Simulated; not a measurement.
# Formation energy and levels of the substitutional impurity O_C in SiC (F-43m)

Charge states of O_C in SiC (F-43m), set against the band edges. Model: a cell of 54 host atoms with 1 C taken out and 1 O put in.

Calculated with an electronic-structure code; place-levels on r2SCAN runs: charge-transition levels and formation energies with image-charge correction and potential alignment at the atomic sites; PAW set soft_1.

**What experiment says.**

“Insight into the structural, elastic and electronic properties of a new orthorhombic 6O-SiC polytype” (2020, pmc:7200658) quotes from earlier work for SiC, cubic 3C zincblende (literature value): band gap (indirect gap) 2.4 eV [literature value; measurement temperature and method not stated].

### 1. Starting point

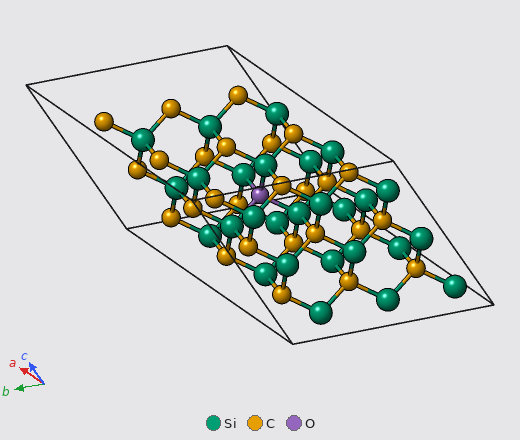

The starting structure, seen from a free direction (silicon teal, carbon orange, oxygen purple).

The cell holds 54 atoms: 27 Si, 26 C and 1 O. Cell: a = 9.242 Å, b = 9.242 Å, c = 9.242 Å, α = 60.0°, β = 60.0°, γ = 60.0°. It derives from SiC (space group F-43m). Nearest the centre at fractional (0.417, 0.417, 0.417): O28 at 0.00 Å, Si29 at 1.89 Å, Si33 at 1.89 Å, Si45 at 1.89 Å, Si27 at 1.89 Å, C46 at 3.08 Å, C34 at 3.08 Å, C16 at 3.08 Å.

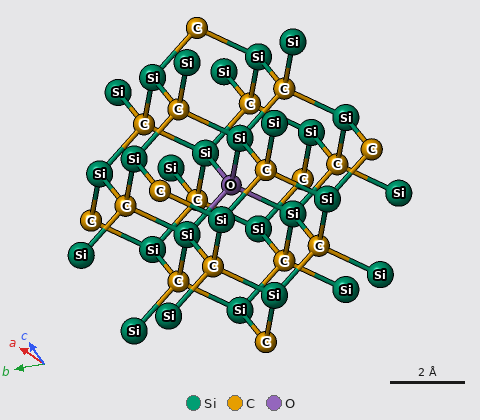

The atoms within 5 Å of the centre.

Known beforehand: the electronic dielectric constant, 7.06, and the static one, 10.43, computed on the host (DFPT, PBEsol, on the r2SCAN cell), and a cell off the functional's own equilibrium shifts the ionic part.

The cell's shortest repeat is 9.2 Å.

### 2. What was run first

A transition level is the Fermi level at which two charge states cost the same, so each charge needs its own total energy, at its own relaxed structure.

Random displacements of about 0.05 Å break the site symmetry at the start, so that the relaxation can reach a distorted minimum if there is one. Forces are taken on a 2×2×2 shifted mesh. The cell holds 1 electron more than the neutral one, with a uniform background that keeps it neutral on the whole. The electron count is odd, so at least one spin is unpaired; this run locks the moment at 1 μB.

The sampling was tested on the host first: at the k-points planned (1x1x1 shifted 0.25 0.25 0.25) its energy lies 0.119 eV an atom from the dense-mesh value, so the final energies take a denser sampling.

One of the inputs; charge, spin and start change from state to state.

qm1_M1.relax/input.yaml

```yaml
crystal:
  lattice:
    - [0.0, 6.53488873, 6.53488873]
    - [6.53488873, 0.0, 6.53488873]
    - [6.53488873, 6.53488873, 0.0]
  atoms:
    - { symbol: Si, position: [0.0, 0.0, 0.0] }
    - { symbol: C, position: [0.08333333, 0.08333333, 0.08333333] }
[... 7 atom lines left out ...]
    - { symbol: C, position: [0.08333333, 0.41666667, 0.41666667] }
[... 1 atom line left out ...]
    - { symbol: C, position: [0.08333333, 0.41666667, 0.75] }
[... 3 atom lines left out ...]
    - { symbol: C, position: [0.08333333, 0.75, 0.41666667] }
[... 5 atom lines left out ...]
    - { symbol: C, position: [0.41666667, 0.08333333, 0.41666667] }
[... 1 atom line left out ...]
    - { symbol: C, position: [0.41666667, 0.08333333, 0.75] }
[... 1 atom line left out ...]
    - { symbol: C, position: [0.41666667, 0.41666667, 0.08333333] }
    - { symbol: Si, position: [0.33333333, 0.33333333, 0.33333333] }
    - { symbol: O, position: [0.41666667, 0.41666667, 0.41666667] }
    - { symbol: Si, position: [0.33333333, 0.33333333, 0.66666667] }
    - { symbol: C, position: [0.41666667, 0.41666667, 0.75] }
[... 1 atom line left out ...]
    - { symbol: C, position: [0.41666667, 0.75, 0.08333333] }
    - { symbol: Si, position: [0.33333333, 0.66666667, 0.33333333] }
    - { symbol: C, position: [0.41666667, 0.75, 0.41666667] }
    - { symbol: Si, position: [0.33333333, 0.66666667, 0.66666667] }
[... 4 atom lines left out ...]
    - { symbol: C, position: [0.75, 0.08333333, 0.41666667] }
[... 3 atom lines left out ...]
    - { symbol: C, position: [0.75, 0.41666667, 0.08333333] }
    - { symbol: Si, position: [0.66666667, 0.33333333, 0.33333333] }
    - { symbol: C, position: [0.75, 0.41666667, 0.41666667] }
    - { symbol: Si, position: [0.66666667, 0.33333333, 0.66666667] }
[... 3 atom lines left out ...]
    - { symbol: Si, position: [0.66666667, 0.66666667, 0.33333333] }
[... 2 atom lines left out ...]
    - { symbol: C, position: [0.75, 0.75, 0.75] }
  host:
    repeats: [3, 3, 3]
    atoms:
      - { symbol: Si, position: [0.0, 0.0, 0.0] }
      - { symbol: C, position: [0.25, 0.25, 0.25] }
total_charge: -1
basis:
  ecutwfc: 500
  xc_grid: 2
hamiltonian:
  xc: r2scan
  pseudopotentials: { kind: paw, paw: { folder: soft_1 } }
kpoints:
  mp_grid: { grid: [2, 2, 2], shift: [0.5, 0.5, 0.5] }
magnetization:
  spin_polarized: true
  initial_magnetization: 1
  spin_locking: { lock_magnetization: hard }
scf:
  occupations: { method: fixed }
  max_iter: 60
output:
  forces: true
  charged_corrections:
    epsilon: 7.06
    static_epsilon: 10.43
    defect_position: [0.416667, 0.416667, 0.416667]
relax:
  f_tol: 0.02
  max_steps: 80
  random_displacement: { amplitude: 0.05, seed: 6035 }
checkpoint:
  write: "../qm1_M1.relax.run"
  compress: false
  write_wavefunctions: true
  write_every: 100000
```

Command:

```bash
$ dft run input.yaml --threads 4 --pin off --max-ram 7536MiB --backend cpu --events-out ev --progress --plain --runs-dir out
```

The run of this state that the levels use, under r2SCAN:

qm1_M1.point/input.yaml

```yaml
crystal:
  checkpoint: "../qm1_M1.relax.run"
  host: checkpoint
total_charge: -1
basis:
  ecutwfc: 500
  xc_grid: 2
hamiltonian:
  xc: r2scan
  pseudopotentials: { kind: paw, paw: { folder: soft_1 } }
kpoints:
  mp_grid: { grid: [2, 2, 2], shift: [0.5, 0.5, 0.5] }
magnetization:
  spin_polarized: true
  initial_magnetization: 1
  spin_locking: { lock_magnetization: hard }
scf:
  occupations: { method: fixed }
  max_iter: 60
output:
  forces: true
  eigenvalues: true
  charged_corrections:
    epsilon: 7.06
    static_epsilon: 10.43
    defect_position: [0.416667, 0.416667, 0.416667]
  eigenstates: { localisation: true }
  populations: true
  efg: {}
checkpoint:
  read: "../qm1_M1.relax.run"
  write: "../qm1_M1.point.run"
  compress: false
  write_wavefunctions: false
  write_every: 100000
```

Relaxations under r2SCAN at a 2×2×2 shifted mesh; times on 4 threads of Arm Neoverse V2, shared host:

| charge | moment (μB) | occupations | outcome | steps | largest displacement against the far atoms (Å) | time |
| --- | --- | --- | --- | --- | --- | --- |
| −1 | 1 | fixed | converged | 10 | 0.51 | 7.9 min |
| 0 | 0 | fixed | converged | 7 | 0.13 | 2.4 min |
| +1 | 1 | fixed | converged | 5 | 0.12 | 4.5 min |
| +2 | 0 | fixed | converged | 5 | 0.12 | 1.9 min |
| 0 | 2 | fixed | converged | 13 | 0.31 | 9.8 min |

Single points under r2SCAN at a 2×2×2 shifted mesh; times on 4 threads of Arm Neoverse V2, shared host:

| charge | moment (μB) | occupations | outcome | time |
| --- | --- | --- | --- | --- |
| −1 | 1 | fixed | converged | 45 s |
| 0 | 0 | fixed | converged | 21 s |
| +1 | 1 | fixed | converged | 49 s |
| +2 | 0 | fixed | converged | 18 s |
| 0 | 2 | fixed | converged | 47 s |

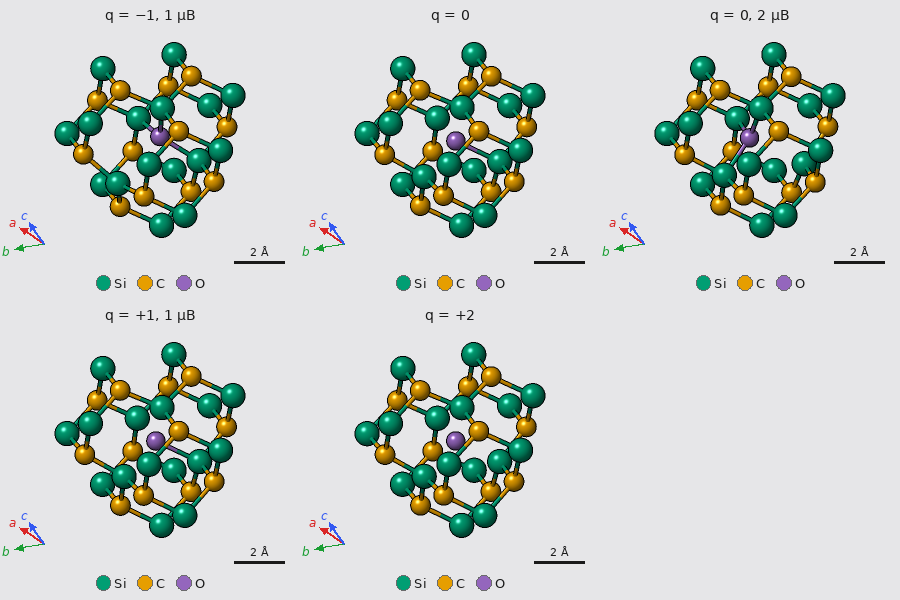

The structures near the centre after relaxation with r2SCAN, by charge.

Distances (Å) from O28 to the nearest atoms after relaxation with r2SCAN:

| charge | moment (μB) | 1. | 2. | 3. | 4. | 5. | 6. |
| --- | --- | --- | --- | --- | --- | --- | --- |
| −1 | 1 | Si 1.88 | Si 1.88 | Si 1.88 | Si 2.66 | C 2.88 | C 2.88 |
| 0 | 0 | Si 2.00 | Si 2.01 | Si 2.01 | Si 2.02 | C 3.07 | C 3.07 |
| 0 | 2 | Si 1.87 | Si 1.87 | Si 1.89 | Si 2.49 | C 2.85 | C 2.85 |
| +1 | 1 | Si 2.00 | Si 2.01 | Si 2.01 | Si 2.01 | C 3.06 | C 3.06 |
| +2 | 0 | Si 2.00 | Si 2.01 | Si 2.01 | Si 2.01 | C 3.07 | C 3.07 |

### 3. Placing the levels, r2SCAN

A charged cell interacts with its images and the background, and its potential has another zero than the host's. place-levels removes the first by a point-charge model, screened by the static dielectric constant since the ions have relaxed around the charge, and the second by comparing potentials at atoms far from the defect.

The host is a run of the defect-free crystal in the same cutoffs, grids and k-points, so that basis and sampling errors cancel in part in the differences. The host is run in a cell of 2 atoms on a matching mesh. Its band edges are searched through the zone by a band path, so the gap is smaller than, or equal to, that on the mesh. Chemical potentials are energies per atom of C (diamond) and O (O2 molecule), run with the same functional and cutoff. Carbon is taken as diamond, which semilocal functionals can put about 0.1 eV an atom over graphite.

levels.point.yaml

```yaml
host:
  run: host.point.run
states: [qm1_M1.point.run, q0.point.run, qp1_M1.point.run, qp2.point.run, q0_M2.point.run]
geometry_from:
  qm1_M1.point.run: qm1_M1.relax.run
  q0.point.run: q0.relax.run
  qp1_M1.point.run: qp1_M1.relax.run
  qp2.point.run: qp2.relax.run
  q0_M2.point.run: q0_M2.relax.run
  host.point.run: host.relax.run
chemical_potentials:
  C:
    energy: -251.553391
    dataset: "<sha256 of the dataset>"
  O:
    energy: -565.989614
    dataset: <sha256 of the dataset>
epsilon: 7.06
static_epsilon: 10.43
vertical:
  - { from: qm1_M1.point.run, to: qm1_M1.point_neutral.run }
  - { from: qp1_M1.point.run, to: qp1_M1.point_neutral.run }
  - { from: qp2.point.run, to: qp2.point_neutral.run }
```

Command:

```bash
$ dft place-levels levels.point.yaml -- --threads 4 --pin off --max-ram 7536MiB
```

Numbers of over 12 decimals in the logs are rounded to 6 here.

What it wrote:

```text
[... repeated set-up lines and file paths are left out, and long positions are rounded to six places ...]
(+2/+1) 1.341 eV above the valence edge, 0.369 eV under the conduction edge
(+1/0) 1.765 eV above the valence edge (+1.779 eV without the band-filling correction), in the conduction band
(0/-1) 1.869 eV above the valence edge (+2.931 eV without the band-filling correction), in the conduction band
formation energy of charge +2: -3.390 eV with the Fermi level at the valence edge
formation energy of charge +1: -2.049 eV with the Fermi level at the valence edge
[...]
of states[4] (q0_M2.point.run): its alignment with the host at atomic sites is doubtful: the mean over the far sites moves by -0.1396 eV from their farther parts to their nearer, more than 0.05 eV. [...]
  of vertical[0].from (qm1_M1.point.run): stability_check_not_made; [...]
  of vertical[1].from (qp1_M1.point.run): stability_check_not_made; [...]
  of vertical[2].from (qp2.point.run): it parts from the run at its places by a charge that spreads by about 2.1 Å along one vector (1.3 Å or more is wide), by its potential at epsilon 7.06, taken for that of held ions (one typed too small widens it), where [...]
```

Elapsed: 0.36 s, on 4 threads of Arm Neoverse V2, shared host.

Levels between the charges placed, in eV above the valence top:

|  | gap (eV) | (+2/+1) | (+1/0) | (0/−1) |
| --- | --- | --- | --- | --- |
| r2SCAN | 1.71 | 1.34 | 1.77 | 1.87 |

Corrections by state:

| charge | moment (μB) | image terms and alignment (eV) | band filling (eV) | ε used | over the lowest of its charge, as the program ranks them, band filling apart (eV) |
| --- | --- | --- | --- | --- | --- |
| +2 | 0.0 | 0.842 | - | 10.43 | 0.000 |
| +1 | 1.0 | 0.232 | - | 10.43 | 0.000 |
| 0 | 0.0 | 0.000 | -0.014 | - | 0.000 |
| −1 | 1.0 | 0.145 | -1.075 | 10.43 | 0.000 |
| 0 | 2.0 | 0.000 | - | - | 0.700 |

The charged structures listed were also run neutral, and place-levels reads from each pair, by the potential or the spins, how wide the charge is by which they differ; that can be the carrier of either run.

| charge | rms radius (Å) | spread where it is widest against the cell (Å) | wide from (Å) | reading |
| --- | --- | --- | --- | --- |
| +2 | 3.6 | 2.07 | 1.31 | wide |
| +1 | 3.7 | 2.15 | 1.31 | wide |
| −1 | 4.2 | 2.78 | 1.31 | wide |

The neutral runs of these pairs need not share the spin of the lowest neutral state, and very wide values only mean spread over the cell.

From the program's caveats on the states, each cut to its opening words:

- charge +2, +1 (1 μB): it parts from the run at its places by a charge that spreads by about 2.1 Å along one vector (1.3 Å or more is wide), by its potential at epsilon 7.06, taken [...]
- charge +2: its alignment with the host at atomic sites is doubtful: the mean over the far sites moves by -0.2543 eV from their farther parts to their nearer, more than [...]
- charge +1 (1 μB): its alignment with the host at atomic sites is doubtful: the mean over the far sites moves by -0.2076 eV from their farther parts to their nearer, more than [...]
- charge +1 (1 μB), −1 (1 μB), 0 (2 μB): flagged: stability check not made
- charge 0: a band-filling correction moves a carrier to the host's band edge, which changes its energy by -0.014 eV
- charge 0: its alignment with the host at atomic sites is doubtful: the mean over the far sites moves by -0.1763 eV from their farther parts to their nearer, more than [...]
- charge −1 (1 μB): it parts from the run at its places by a charge that spreads by about 2.8 Å along one vector (1.3 Å or more is wide), by its potential at epsilon 7.06, taken [...]
- charge −1 (1 μB): a band-filling correction moves a carrier to the host's band edge, which changes its energy by -1.075 eV
- charge −1 (1 μB): its alignment with the host at atomic sites is doubtful: the mean over the far sites moves by -0.1267 eV from their farther parts to their nearer, more than [...]
- charge 0 (2 μB): its alignment with the host at atomic sites is doubtful: the mean over the far sites moves by -0.1396 eV from their farther parts to their nearer, more than [...]
- charge 0 (2 μB): its moments are held at its close (magnetization.spin_locking), by a field of 0.274 eV a Bohr magneton, and its energy and levels are of the state that this [...]

The host's formation energy from the elements is -0.356 eV per atom; it sets how far the chemical potentials can move.

Limit set by the element alone; other compounds of these elements are not counted. Chemical potentials from the elements' reference states: C 0.00 eV, Si -0.71 eV, O 0.00 eV. Formation energy by charge state (C-rich; gap 1.71 eV):

| charge | at valence top (eV) | at conduction bottom (eV) | correction included (eV) |
| --- | --- | --- | --- |
| +2 | -3.39 | 0.03 | 0.84 |
| +1 | -2.05 | -0.34 | 0.23 |
| 0 | -0.28 | -0.28 | -0.01 |
| −1 | 1.59 | -0.12 | -0.93 |

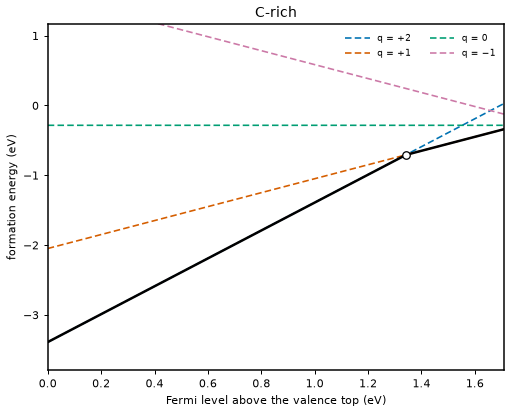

Formation energy against Fermi level; the thick line follows the lowest charge state and circles mark the transition levels.

Limit set by the element alone; other compounds of these elements are not counted. Chemical potentials from the elements' reference states: Si 0.00 eV, C -0.71 eV, O 0.00 eV. Formation energies (Si-rich), with the Fermi level at the valence top and at the conduction bottom (gap 1.71 eV):

| charge | at valence top (eV) | at conduction bottom (eV) | correction included (eV) |
| --- | --- | --- | --- |
| +2 | -4.10 | -0.68 | 0.84 |
| +1 | -2.76 | -1.05 | 0.23 |
| 0 | -0.99 | -0.99 | -0.01 |
| −1 | 0.87 | -0.84 | -0.93 |

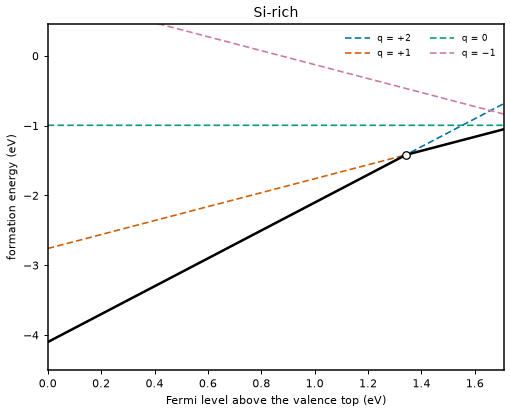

Formation energy against Fermi level; the thick line follows the lowest charge state and circles mark the transition levels.

Charge transition levels, in eV, zero at the valence-band top of the host:

|  | conduction bottom | valence top |
| --- | --- | --- |
| O_C | 1.71 | 0.00 |

|  | level | energy (eV) |
| --- | --- | --- |
| O_C | (+2/+1) | 1.34 |
| O_C | (+1/0) | 1.77 |
| O_C | (0/−1) | 1.87 |

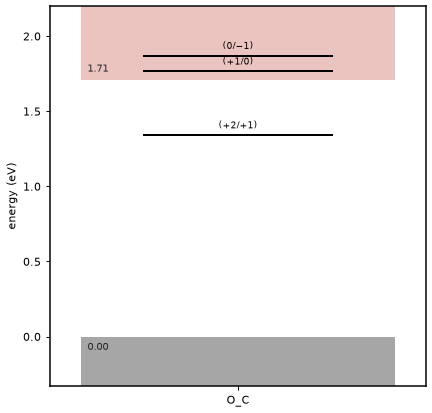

Charge transition levels. Shaded: valence and conduction bands.

### 4. Outcome

* gap of the host: 1.71 eV (r2SCAN)
* level (plus 2/plus 1): 1.34 eV above the valence top
* level (plus 1/0): 1.77 eV above the valence top, past the conduction bottom (1.78 eV above the valence top without the band-filling term)
* level (0/minus 1): 1.87 eV above the valence top, past the conduction bottom (2.93 eV above the valence top without the band-filling term)
* lowest of the charges placed, just above the valence top (0.02 eV): +2
* lowest of the charges placed, just below the conduction bottom (0.02 eV): +1
* lowest formation energy at mid-gap of the charges run, C-rich: -1.68 eV
* lowest formation energy at mid-gap of the charges run, Si-rich: -2.39 eV

Of the charges placed (−1, 0, +1 and +2), the lowest changes at 1.34 eV (+2/+1) above the valence top, in a gap of 1.71 eV. (+2/+1) lies nearer to a band edge than the share of the finite-size correction in it (0.61 eV), and that correction holds for a localised charge alone. Charges above +2 were not placed, so these runs say nothing of levels that involve them. States placed: +2 at 0 μB; +1 at 1 μB; 0 at 0 μB and 2 μB; −1 at 1 μB. Other spin states or structures, where not listed, weren't placed. The program finds carriers beyond a band edge of the host and adds a band-filling term at charge −1 (-1.08 eV) and 0 (-0.01 eV); steps to such a charge show no bound level, and a defect level inside a band would be read the same way. O is taken at its element; compounds, which aren't counted here, bound the chemical potentials and would shift these formation energies. The lowest formation energy (C-rich and Si-rich) is negative across the gap, so the defect would form by itself: these chemical potentials lie beyond what competing compounds allow, or the host is unstable against it. The program doubts the alignment of potentials for at least one state, a sign that the cell is small. Limits: r2SCAN makes the gap too small and tends to spread out bound carriers; where a gas molecule sets a chemical potential or the host's formation energy, its binding is uncorrected.

Computed beside measured:

| quantity | measured | r2SCAN |
| --- | --- | --- |
| band gap (least gap of the host) (eV) | 2.4 | 1.71 (-0.69 eV) |

Measured values from pmc:7200658 (2020).

**Verdict.** The band gap is off by -0.69 eV: a clear miss. Local and semilocal functionals usually give gaps below the measured ones. Zero-point and thermal motion shift the measured gap.

[Logs are printed without paths, hosts, clocks, repeated set-up lines and the standing remarks that a program may print on its own settings, such as how far it seeks lower states.]

[Hosts, paths, dates, database ids (printed as entryN), source tags and the programs' standing remarks are cut or masked in the printed files.]

[Where a table of states has a column of steps, it counts the stored structures, which are thinned; the runs took as many ionic steps or more.]

[A defect's name tells the site on which it was built; relaxed atoms can leave that site.]

[For some hosts the program warned that the k-mesh of the response run may be too coarse for force constants and the static dielectric constant; such warnings are not shown here.]
